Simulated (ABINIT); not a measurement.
# CsI (Pm-3m): G0W0 with ABINIT, start to end

Aim: the G0W0 gap of CsI (Pm-3m) on PBE, step by step.

Main program and level: ABINIT 10.8.3; PBE and many-body steps on it, plane waves.

### Step 1. The structure

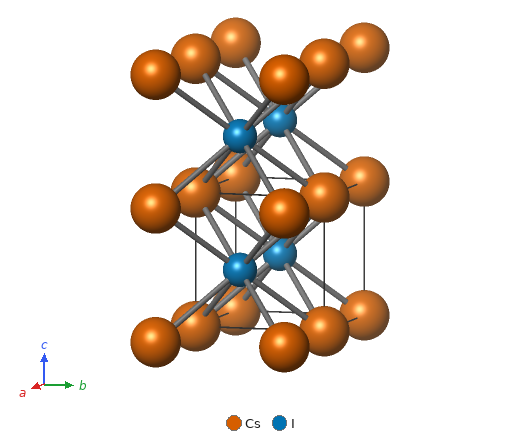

Start, viewed slightly off an axis; caesium orange, iodine blue. 2×1×2 cells are drawn. Some periodic images of atoms are drawn too.

The cell and positions come from the Crystallography Open Database and are kept as given unless a step says otherwise. Spin-orbit coupling is left out unless a step names it.

### Step 2. Ground state

This step: ABINIT 10.8.3; DFT, PBE, plane waves, norm-conserving pseudopotentials.

The ground-state density comes first.

File run.abi:

```
acell 3*1.0 Angstrom
rprim 
  4.566700000000 0.000000000000 0.000000000000
  0.000000000000 4.566700000000 0.000000000000
  0.000000000000 0.000000000000 4.566700000000
ntypat 2
znucl 55 53
natom 2
typat 1 2
xred 
  0.000000000000 0.000000000000 0.000000000000
  0.500000000000 0.500000000000 0.500000000000
pp_dirpath "pseudos"
pseudos "Cs.upf, I.upf"
ecut 31
ngkpt 4 4 4
nshiftk 1
shiftk 0 0 0
kptopt 1
chksymbreak 0
nband 13
occopt 1
tolvrs 1e-10
nstep 60
prtwf 0
optforces 0
optstress 0
indata_prefix "in"
outdata_prefix "out"
tmpdata_prefix "tmp"
```

The run is started by

```
$ OMP_NUM_THREADS=1 mpirun -n 4 abinit run.abi > log
```

Numbers of over 12 decimals in the logs are rounded to 6 here.

The program printed:

```text
.Version 10.8.3 of ABINIT. v10.8.2 released Aug 2026.

 Symmetries : space group Pm -3 m (#221); Bravais cP (primitive cubic)
================================================================================
 Values of the parameters that define the memory need of the present run
     intxc =       0    ionmov =       0      iscf =       7    lmnmax =       8
     lnmax =       8     mgfft =      45  mpssoang =       4    mqgrid =    3001
     natom =       2  nloc_mem =       1    nspden =       1   nspinor =       1
    nsppol =       1      nsym =      48    n1xccc =    2501    ntypat =       2
    occopt =       1   xclevel =       2
-    mband =          13        mffmem =           1         mkmem =           3
       mpw =        5320          nfft =       91125          nkpt =          10
================================================================================
  Rough estimation (10% accuracy) of disk space for files :
================================================================================

--------------------------------------------------------------------------------
------------- Echo of variables that govern the present computation ------------
--------------------------------------------------------------------------------
 -outvars: echo values of preprocessed input variables --------
            acell      1.8897261259E+00  1.8897261259E+00  1.8897261259E+00 Bohr

      chksymbreak           0
             ecut      3.10000000E+01 Hartree
-          fftalg         312

              ixc     -101130
              kpt      0.00000000E+00  0.00000000E+00  0.00000000E+00
                       2.50000000E-01  0.00000000E+00  0.00000000E+00
                       5.00000000E-01  0.00000000E+00  0.00000000E+00
                       2.50000000E-01  2.50000000E-01  0.00000000E+00
                       5.00000000E-01  2.50000000E-01  0.00000000E+00
                       5.00000000E-01  5.00000000E-01  0.00000000E+00
                       2.50000000E-01  2.50000000E-01  2.50000000E-01
                       5.00000000E-01  2.50000000E-01  2.50000000E-01
                       5.00000000E-01  5.00000000E-01  2.50000000E-01
                       5.00000000E-01  5.00000000E-01  5.00000000E-01
         kptrlatt        4    0    0      0    4    0      0    0    4
          kptrlen      3.45192492E+01
P           mkmem           3
            natom           2
            nband          13
            ngfft          45      45      45
             nkpt          10
            nstep          60
             nsym          48
           ntypat           2
              occ      2.000000  2.000000  2.000000  2.000000  2.000000  2.000000
                       2.000000  2.000000  0.000000  0.000000  0.000000  0.000000
                       0.000000
        optforces           0
        optstress           0
            prtwf           0
            rprim      4.5667000000E+00  0.0000000000E+00  0.0000000000E+00
                       0.0000000000E+00  4.5667000000E+00  0.0000000000E+00
[...]
spgroup         221

           tolvrs      1.00000000E-10

             xred      0.0000000000E+00  0.0000000000E+00  0.0000000000E+00
[...]
znucl       55.00000   53.00000

================================================================================

 chkinp: Checking input parameters for consistency.

================================================================================
== DATASET  1 ==================================================================
-   mpi_nproc: 4, omp_nthreads: 1 (-1 if OMP is not activated)

--- !DatasetInfo
iteration_state: {dtset: 1, }
dimensions: {natom: 2, nkpt: 10, mband: 13, nsppol: 1, nspinor: 1, nspden: 1, mpw: 5320, }
cutoff_energies: {ecut:  31.0, pawecutdg:  -1.0, }
electrons: {nelect:   1.60000000E+01, charge:   0.00000000E+00, occopt:   1.00000000E+00, tsmear:   1.00000000E-02, }

 Real(R)+Recip(G) space primitive vectors, cartesian coordinates (Bohr,Bohr^-1):
 R(1)=  8.6298123  0.0000000  0.0000000  G(1)=  0.1158774  0.0000000  0.0000000
 R(2)=  0.0000000  8.6298123  0.0000000  G(2)=  0.0000000  0.1158774  0.0000000
 R(3)=  0.0000000  0.0000000  8.6298123  G(3)=  0.0000000  0.0000000  0.1158774
 Unit cell volume ucvol=  6.4269371E+02 bohr^3
 Angles (23,13,12)=  9.00000000E+01  9.00000000E+01  9.00000000E+01 degrees

 getcut: wavevector=  0.0000  0.0000  0.0000  ngfft=  45  45  45
         ecut(hartree)=     31.000   => boxcut(ratio)=   2.03425

--- Pseudopotential description ------------------------------------------------
- Cs Generated using ONCVPSP code by D. R. Hamann
- 55.00000   9.00000  171031                  znucl, zion, pspdat
12 -101130 3 -1 2414                          pspcod,pspxc,lmax,lloc,mmax
     nproj     2     2     2     2
  pspatm : epsatm=   22.81663564
         --- l  ekb(1:nproj) -->
[...]
pspatm: atomic psp has been read  and splines computed

- I Generated using ONCVPSP code by D. R. Hamann
- 53.00000   7.00000  171031                  znucl, zion, pspdat
12 -101130 2 -1 1196                          pspcod,pspxc,lmax,lloc,mmax
     nproj     2     2     2     0
  pspatm : epsatm=   19.17056757
         --- l  ekb(1:nproj) -->
[...]
2    4.134838    0.711910
 pspatm: atomic psp has been read  and splines computed

   6.71795251E+02                                ecore*ucvol(ha*bohr**3)
--------------------------------------------------------------------------------

_setup2: Arith. and geom. avg. npw (full set) are    5296.047    5296.008

================================================================================

--- !BeginCycle
iteration_state: {dtset: 1, }
solver: {iscf: 7, nstep: 60, nline: 4, wfoptalg: 0, }
tolerances: {tolvrs: 1.00E-10, }

     iter   Etot(hartree)      deltaE(h)  residm     vres2
 ETOT  1  -36.409372414613    -3.641E+01 1.603E-02 7.945E+01
 ETOT  2  -36.426373695827    -1.700E-02 7.998E-04 2.697E+00
 ETOT  3  -36.426507158467    -1.335E-04 7.483E-04 2.923E-01
 ETOT  4  -36.426522400633    -1.524E-05 2.651E-04 9.044E-03
 ETOT  5  -36.426523025049    -6.244E-07 1.443E-04 1.939E-04
 ETOT  6  -36.426523056510    -3.146E-08 5.349E-05 7.819E-06
 ETOT  7  -36.426523059484    -2.973E-09 2.756E-05 1.104E-07
 ETOT  8  -36.426523059787    -3.034E-10 1.861E-05 4.914E-09
 ETOT  9  -36.426523059821    -3.380E-11 1.194E-05 2.615E-09
 ETOT 10  -36.426523059825    -4.633E-12 2.165E-05 1.860E-10
 ETOT 11  -36.426523059826    -9.877E-13 1.420E-05 8.099E-11

 At SCF step   11       vres2   =  8.10E-11 < tolvrs=  1.00E-10 =>converged.

--- !ResultsGS
iteration_state: {dtset: 1, }
comment   : Summary of ground state results
lattice_vectors:
- [  8.6298123,   0.0000000,   0.0000000, ]
- [  0.0000000,   8.6298123,   0.0000000, ]
- [  0.0000000,   0.0000000,   8.6298123, ]
lattice_lengths: [   8.62981,    8.62981,    8.62981, ]
lattice_angles: [ 90.000,  90.000,  90.000, ] # degrees, (23, 13, 12)
lattice_volume:   6.4269371E+02
convergence: {deltae: -9.877E-13, res2:  8.099E-11, residm:  1.420E-05, diffor:  0.000E+00, }
etotal    :  -3.64265231E+01
entropy   :   0.00000000E+00
fermie    :   5.05862538E-02
cartesian_stress_tensor: null
pressure_GPa: null
xred      :
- [  0.0000E+00,   0.0000E+00,   0.0000E+00, Cs]
- [  5.0000E-01,   5.0000E-01,   5.0000E-01,  I]
cartesian_forces: null
force_length_stats: {min: null, max: null, mean: null, }

 Integrated electronic density in atomic spheres:
 ------------------------------------------------
 Atom  Sphere_radius  Integrated_density
    1        2.00000          4.46203383
    2        2.00000          2.89347394
================================================================================

 ----iterations are completed or convergence reached----

 Mean square residual over all n,k,spin=   13.438E-08; max=  14.201E-06
 reduced coordinates (array xred) for    2 atoms
       0.000000000000      0.000000000000      0.000000000000
       0.500000000000      0.500000000000      0.500000000000
 rms dE/dt=  0.0000E+00; max dE/dt=  0.0000E+00; dE/dt below (all hartree)
    1       0.000000000000      0.000000000000      0.000000000000
    2       0.000000000000      0.000000000000      0.000000000000

 cartesian coordinates (angstrom) at end:
    1      0.000000     0.000000     0.000000
    2      2.283350     2.283350     2.283350
 length scales=  1.889726125908  1.889726125908  1.889726125908 bohr
              =  1.000000000000  1.000000000000  1.000000000000 angstroms
 prteigrs : about to open file out_EIG
 Fermi (or HOMO) energy (hartree) =   0.05059   Average Vxc (hartree)=  -0.28714
 Eigenvalues (hartree) for nkpt=  10  k points:
 kpt#   1, nband= 13, wtk=  0.01563, kpt=  0.0000  0.0000  0.0000 (reduced coord)
  -0.69853   -0.34094   -0.20967   -0.20967   -0.20967    0.04743    0.04743    0.04743
   0.19327    0.20470    0.20470    0.33663    0.33663
 prteigrs : prtvol=0 or 1, do not print more k-points.

--- !EnergyTerms
iteration_state     : {dtset: 1, }
comment             : Components of total free energy in Hartree
kinetic             :  8.35023050457755E+00
hartree             :  4.04658032339106E+00
xc                  : -1.09038197485022E+01
Ewald energy        : -2.72249608835930E+01
psp_core            :  1.04528057630012E+00
local_psp           : -1.69333589350846E+01
non_local_psp       :  5.19352510308476E+00
total_energy        : -3.64265230598264E+01
total_energy_eV     : -9.91216188579069E+02
band_energy         : -3.19734720522996E+00

== END DATASET(S) ==============================================================
================================================================================

 -outvars: echo values of variables after computation  --------
           etotal     -3.6426523060E+01
            nband          13
             nkpt          10
          spgroup         221
 [... the other variables as echoed above ...]

 Calculation completed.
```

The job ended after 11 s (4 MPI ranks of Arm Neoverse V1, shared host; peak memory 0.32 GiB).

This step gave:

```
total energy               : -991.2162 eV
gap                        : 3.883 eV
k of the valence top       : 0.5, 0.5, 0
k of the conduction bottom : 0, 0, 0
least direct gap           : 3.969 eV
```

The gap is indirect, with the least direct gap 0.09 eV higher.

### Step 3. Empty states on the mesh, 4×4×4 mesh, 281 bands

The sums over transitions need many empty states on a uniform mesh; this step solves for them.

run.abi: that of step 2 with these lines changed.

```diff
@@ -20,9 +20,10 @@
 chksymbreak 0
-nband 13
-occopt 1
-tolvrs 1e-10
+iscf -2
+irdden 1
+istwfk *1
+nband 281
+nbdbuf 24
+tolwfr 1e-09
 nstep 60
-prtwf 0
-optforces 0
-optstress 0
+prtvol 0
 indata_prefix "in"
```

The program printed:

```text
.Version 10.8.3 of ABINIT. v10.8.2 released Aug 2026.

 Symmetries : space group Pm -3 m (#221); Bravais cP (primitive cubic)
[... echo of the input left out ...]
== DATASET  1 ==================================================================
-   mpi_nproc: 4, omp_nthreads: 1 (-1 if OMP is not activated)

--- !DatasetInfo
iteration_state: {dtset: 1, }
dimensions: {natom: 2, nkpt: 10, mband: 281, nsppol: 1, nspinor: 1, nspden: 1, mpw: 5400, }
cutoff_energies: {ecut:  31.0, pawecutdg:  -1.0, }
electrons: {nelect:   1.60000000E+01, charge:   0.00000000E+00, occopt:   1.00000000E+00, tsmear:   1.00000000E-02, }

 Real(R)+Recip(G) space primitive vectors, cartesian coordinates (Bohr,Bohr^-1):
 R(1)=  8.6298123  0.0000000  0.0000000  G(1)=  0.1158774  0.0000000  0.0000000
 R(2)=  0.0000000  8.6298123  0.0000000  G(2)=  0.0000000  0.1158774  0.0000000
 R(3)=  0.0000000  0.0000000  8.6298123  G(3)=  0.0000000  0.0000000  0.1158774
 Unit cell volume ucvol=  6.4269371E+02 bohr^3
 Angles (23,13,12)=  9.00000000E+01  9.00000000E+01  9.00000000E+01 degrees

 getcut: wavevector=  0.0000  0.0000  0.0000  ngfft=  45  45  45
         ecut(hartree)=     31.000   => boxcut(ratio)=   2.03425

--- Pseudopotential description ------------------------------------------------
- Cs Generated using ONCVPSP code by D. R. Hamann
- 55.00000   9.00000  171031                  znucl, zion, pspdat
12 -101130 3 -1 2414                          pspcod,pspxc,lmax,lloc,mmax
     nproj     2     2     2     2
  pspatm : epsatm=   22.81663564
         --- l  ekb(1:nproj) -->
             0    6.176104    0.756334
             1    6.263084    0.786397
             2    3.737592    0.906929
[...]
pspatm: atomic psp has been read  and splines computed

- I Generated using ONCVPSP code by D. R. Hamann
- 53.00000   7.00000  171031                  znucl, zion, pspdat
12 -101130 2 -1 1196                          pspcod,pspxc,lmax,lloc,mmax
     nproj     2     2     2     0
  pspatm : epsatm=   19.17056757
         --- l  ekb(1:nproj) -->
[...]
pspatm: atomic psp has been read  and splines computed

--------------------------------------------------------------------------------

================================================================================
 prteigrs : about to open file out_EIG
 Non-SCF case, kpt    1 (  0.00000  0.00000  0.00000), residuals and eigenvalues=
  4.85E-10  3.02E-10  2.76E-11  6.02E-10  9.75E-10  2.48E-10  4.04E-10  6.13E-10
  3.50E-10  2.31E-10  4.12E-10  3.44E-10  5.69E-10  9.26E-11  2.05E-10  4.19E-10
  3.87E-11  4.65E-10  6.08E-10  2.61E-10  3.49E-10  4.99E-10  2.22E-10  4.60E-10
[...]
4.55E-03
 -6.9853E-01 -3.4094E-01 -2.0967E-01 -2.0967E-01 -2.0967E-01  4.7430E-02
  4.7430E-02  4.7430E-02  1.9327E-01  2.0470E-01  2.0470E-01  3.3663E-01
  3.3663E-01  3.3663E-01  4.2726E-01  4.2726E-01  4.7388E-01  4.7388E-01
[...]
3.9841E+00  3.9861E+00  4.0339E+00  4.0339E+00  4.0339E+00  4.0863E+00
  4.0863E+00  4.0863E+00  4.1588E+00  4.1590E+00  4.1893E+00  4.1895E+00
  4.1912E+00  4.2311E+00  4.2542E+00  4.2575E+00  4.2734E+00
 prteigrs : prtvol=0 or 1, do not print more k-points.

--- !ResultsGS
iteration_state: {dtset: 1, }
comment   : Summary of ground state results
lattice_vectors:
- [  8.6298123,   0.0000000,   0.0000000, ]
- [  0.0000000,   8.6298123,   0.0000000, ]
- [  0.0000000,   0.0000000,   8.6298123, ]
lattice_lengths: [   8.62981,    8.62981,    8.62981, ]
lattice_angles: [ 90.000,  90.000,  90.000, ] # degrees, (23, 13, 12)
lattice_volume:   6.4269371E+02
convergence: {deltae:  0.000E+00, res2:  0.000E+00, residm:  9.943E-10, diffor:  0.000E+00, }
etotal    :  -3.64265231E+01
entropy   :   0.00000000E+00
fermie    :   5.05862538E-02
cartesian_stress_tensor: null
pressure_GPa: null
xred      :
- [  0.0000E+00,   0.0000E+00,   0.0000E+00, Cs]
- [  5.0000E-01,   5.0000E-01,   5.0000E-01,  I]
cartesian_forces: null
force_length_stats: {min: null, max: null, mean: null, }

 Integrated electronic density in atomic spheres:
 ------------------------------------------------
 Atom  Sphere_radius  Integrated_density
[...]
================================================================================

 ----iterations are completed or convergence reached----

 Mean square residual over all n,k,spin=   45.638E-11; max=  99.434E-11
 reduced coordinates (array xred) for    2 atoms
       0.000000000000      0.000000000000      0.000000000000
       0.500000000000      0.500000000000      0.500000000000

 cartesian coordinates (angstrom) at end:
    1      0.000000     0.000000     0.000000
    2      2.283350     2.283350     2.283350
 length scales=  1.889726125908  1.889726125908  1.889726125908 bohr
              =  1.000000000000  1.000000000000  1.000000000000 angstroms
 prteigrs : about to open file out_EIG
 Eigenvalues (hartree) for nkpt=  10  k points:
 kpt#   1, nband=281, wtk=  0.01563, kpt=  0.0000  0.0000  0.0000 (reduced coord)
[...]
3.98407    3.98612    4.03390    4.03390    4.03390    4.08631    4.08631    4.08632
   4.15876    4.15904    4.18930    4.18955    4.19115    4.23111    4.25422    4.25746
   4.27335
 prteigrs : prtvol=0 or 1, do not print more k-points.

== END DATASET(S) ==============================================================
================================================================================

 -outvars: echo values of variables after computation  --------
            nband         281
             nkpt          10
          spgroup         221
 [... the other variables as echoed above ...]

 Calculation completed.
```

Run time: 4 min. Hardware: 4 MPI ranks; peak memory 0.57 GiB.

This step gave:

- gap: 3.883 eV
- k of the valence top: 0.5, 0.5, 0
- k of the conduction bottom: 0, 0, 0
- least direct gap: 3.969 eV
- k points computed: 10
- lowest point of the top converged band, above the valence top: 99.6895 eV

On this mesh the gap is 3.883 eV.

### Step 4. Screening, 4×4×4 mesh, 257 bands, screening to 163.3 eV

The RPA dielectric matrix is built and inverted for each q.

This step: RPA screening on PBE, plane waves, norm-conserving pseudopotentials.

run.abi: that of step 3 with these lines changed.

```diff
@@ -20,10 +20,11 @@
 chksymbreak 0
-iscf -2
-irdden 1
 istwfk *1
-nband 281
-nbdbuf 24
-tolwfr 1e-09
-nstep 60
-prtvol 0
+occopt 1
+irdwfk 1
+optdriver 3
+nband 257
+ecuteps 6
+inclvkb 2
+awtr 1
+symchi 1
 indata_prefix "in"
```

The program printed:

```text
.Version 10.8.3 of ABINIT. v10.8.2 released Aug 2026.

 Symmetries : space group Pm -3 m (#221); Bravais cP (primitive cubic)
[... echo of the input left out ...]
== DATASET  1 ==================================================================
-   mpi_nproc: 4, omp_nthreads: 1 (-1 if OMP is not activated)

--- !DatasetInfo
iteration_state: {dtset: 1, }
dimensions: {natom: 2, nkpt: 10, mband: 257, nsppol: 1, nspinor: 1, nspden: 1, mpw: 5400, }
cutoff_energies: {ecut:  31.0, pawecutdg:  -1.0, }
electrons: {nelect:   1.60000000E+01, charge:   0.00000000E+00, occopt:   1.00000000E+00, tsmear:   1.00000000E-02, }

 SCREENING: Calculation of the susceptibility and dielectric matrices

 Based on a program developped by R.W. Godby, V. Olevano, G. Onida, and L. Reining.
 Incorporated in ABINIT by V. Olevano, G.-M. Rignanese, and M. Torrent.
.Using double precision arithmetic ; gwpc =  8

[... cell and pseudopotentials left out ...]
--------------------------------------------------------------------------------

 ==== K-mesh for the wavefunctions ====
 Number of points in the irreducible wedge :    10
[... list of points left out ...]
 Together with 48 symmetry operations and time-reversal symmetry
 yields    64 points in the full Brillouin Zone.

 ==== Q-mesh for the screening function ====
 Number of points in the irreducible wedge :    10
[... list of points left out ...]
 Together with 48 symmetry operations and time-reversal symmetry
 yields    64 points in the full Brillouin Zone.

 setmesh: FFT mesh size selected  =    32x   32x   32
          total number of points  =        32768

 vcoul_init : cutoff-mode = AUXILIARY_FUNCTION
 q-points for optical limit:   1
     1)      0.000010    0.000020    0.000030

- screening: taking advantage of time-reversal symmetry
- Maximum band index for partially occupied states nbvw = 8
- Remaining bands to be divided among processors   nbcw = 249
- Number of bands treated by each node ~62

 Number of electrons calculated from density =   16.0000; Expected =   16.0000
 average of density, n =  0.024895
 r_s =    2.1245
 omega_plasma =   15.2200 [eV]

 calculating chi0 at frequencies [eV] :
  1    0.000000E+00    0.000000E+00
  2    0.000000E+00    1.521996E+01

--------------------------------------------------------------------------------
  q-point number  1        q = ( 0.000000, 0.000000, 0.000000) [r.l.u.]
--------------------------------------------------------------------------------
[... chi0 elements left out ...]
 For q-point:  0.000010 0.000020 0.000030
  dielectric constant =   3.1233
  dielectric constant without local fields =   3.8027

  Average fulfillment of the sum rule on Im[epsilon] for q-point    1 :    100.03  [%]
[... wings left out ...]
  q-point number  2        q = ( 0.250000, 0.000000, 0.000000) [r.l.u.]
--------------------------------------------------------------------------------
[... chi0 elements left out ...]
  Average fulfillment of the sum rule on Im[epsilon] for q-point    2 :    107.24  [%]

 [... 8 further q-points ...]
```

It took 2.2 min on 4 MPI ranks; peak memory 2.1 GiB.

This step gave:

```
ε∞ with local fields, on this mesh, along the program's q direction : 3.123
the same without local fields                                       : 3.803
plasma frequency                                                    : 15.22 eV
plane waves in the screening matrix                                 : 461
```

Local fields lower ε∞ by 18 %.

(Part 1 of 2 ends here.)

[Paths, hosts, dates, memory and timing lines, banners, echoed tables and standing remarks are left out of the program output.]

[Logs are printed without paths, hosts, clocks, repeated set-up lines and the standing remarks that a program may print on its own settings, such as how far it seeks lower states.]

[Runs of the session that timed out or met a known fault of the program may be left out.]

[Hosts, paths, dates, database ids (printed as entryN), source tags and the programs' standing remarks are cut or masked in the printed files.]

[G0W0 gaps are taken among the corrected bands and points alone; a level outside them can change the order at an edge.]

[Where the unnamed code stands beside ABINIT at settings called matched, ABINIT's density can come from a denser mesh and the files from another edition; pairs whose starting gaps differed by over 0.03 eV were left out, so agreement reads better than it is.]
